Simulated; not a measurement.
# RhI₃: crystal structure

RhI₃, monoclinic, space group C2/m (No. 12); a = 6.868 Å, b = 11.893 Å, c = 7.115 Å and β = 107.1°. This is the relaxed structure, by r²SCAN.

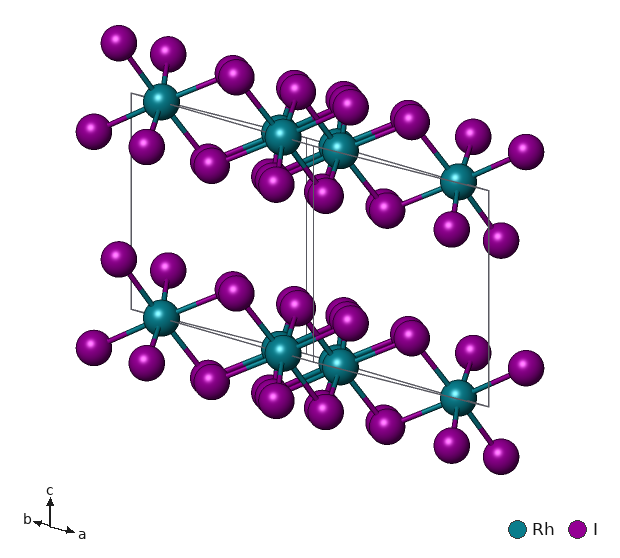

The frame is the conventional cell. Atoms beyond the cell are drawn where they complete the neighbours of those inside.

**How many I atoms surround each Rh, and how are they arranged?** Six I, at the corners of an octahedron, 2.68 Å away.

**And seen from I: to which atoms is it bound?** To two Rh.

**Which formula do these two numbers give?** Each Rh has 6 bonds to I and each I has 2 to Rh, so there are 6/2 = 3 I for each Rh: RhI₃.

The structure is taken as given: this run doesn't tell whether it is the form that the compound takes at room conditions.

Cost of the run (cell relaxation, r2SCAN, RhI3, 8 atoms, k-mesh 5×5×4, cutoff 500 eV): 9.2 min of wall time on 1 thread of Arm Neoverse N1, shared host.
